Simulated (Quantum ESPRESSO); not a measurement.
# Zone-centre vibrations of ZnS

ZnS (space group F4̄3m, No. 216), a = 5.298 Å. Zone-centre modes computed with LDA in Quantum ESPRESSO, at the computed lattice constants. Each line is drawn with a width of 10 cm⁻¹, chosen for the plot; the lines are those of transverse modes, and the longitudinal ones of polar modes lie higher.

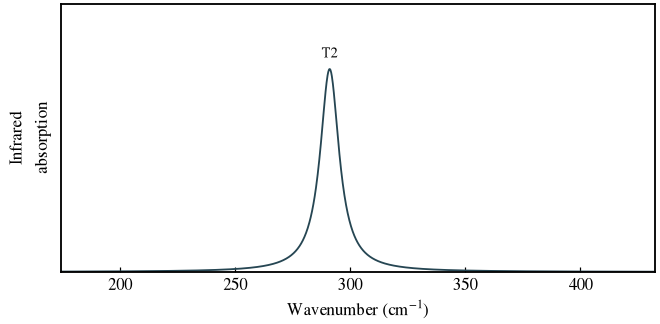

With two atoms in the primitive cell there are 3 optical modes. The two transverse ones lie at 291.2 cm⁻¹; the longitudinal one is lifted by its electric field.

Wall times in the study that this comes from, which may hold more runs than are used here (LDA, ZnS, 2 atoms, k-mesh 8×8×8, cutoff 92 Ry), on shared hosts:

| program | run | hardware | wall time |
| --- | --- | --- | --- |
| Quantum ESPRESSO's pw.x | SCF | 8 MPI ranks of Arm Neoverse V2 | 4.9 s |
| Quantum ESPRESSO's ph.x | phonons by linear response | 8 MPI ranks of Arm Neoverse V2 | 2.1 min |
| Quantum ESPRESSO's dynmat.x | zone-centre modes, IR and Raman | 1 thread of Arm Neoverse V2 | 0.45 s |

Each time is that of one step. Some steps read the files of earlier runs, which need not all be listed here.

[This study's Quantum ESPRESSO runs used version 7.5.]
